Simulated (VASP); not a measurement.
# Match the bands to the compounds

ZnS and CdS in one structure type (F4̄3m), both calculated in VASP with the LDA functional. They differ in one element alone, Zn and Cd, which stand in one column of the periodic table. Each panel has its zero at its own valence-band top.

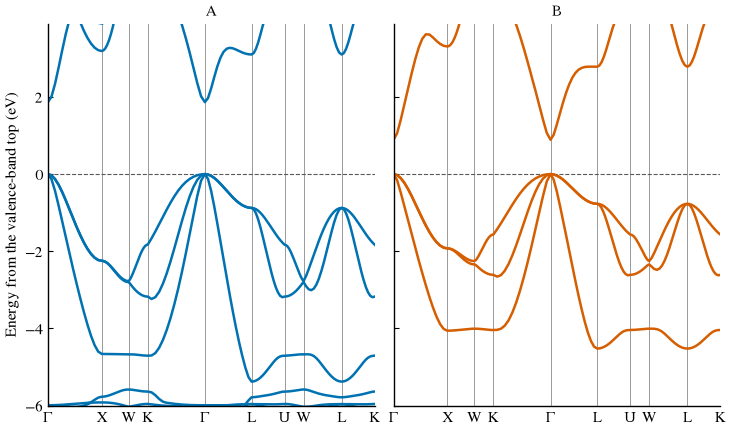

**Which panel shows which compound? The gap falls down the column in these runs.**

A is ZnS and B is CdS.

| compound | a (Å) | gap on the path (eV) | kind | valence top | conduction bottom |
| --- | --- | --- | --- | --- | --- |
| ZnS | 5.41 | 1.86 | direct | Γ | Γ |
| CdS | 5.83 | 0.89 | direct | Γ | Γ |

Both gaps are direct on this path. Spin–orbit coupling is left out, which matters most for the heaviest of them.

Wall times of the underlying runs (VASP, SCF and bands, LDA, 2 atoms, cutoff 400 eV), on shared hosts:

| formula | k-mesh | hardware | wall time |
| --- | --- | --- | --- |
| ZnS | 5×5×5 | 4 MPI ranks of Intel Xeon Platinum 8488C (Sapphire Rapids) | 31 s |
| CdS | 7×7×7 | 2 MPI ranks of AMD EPYC 9R45 (Zen 5) | 22 s |
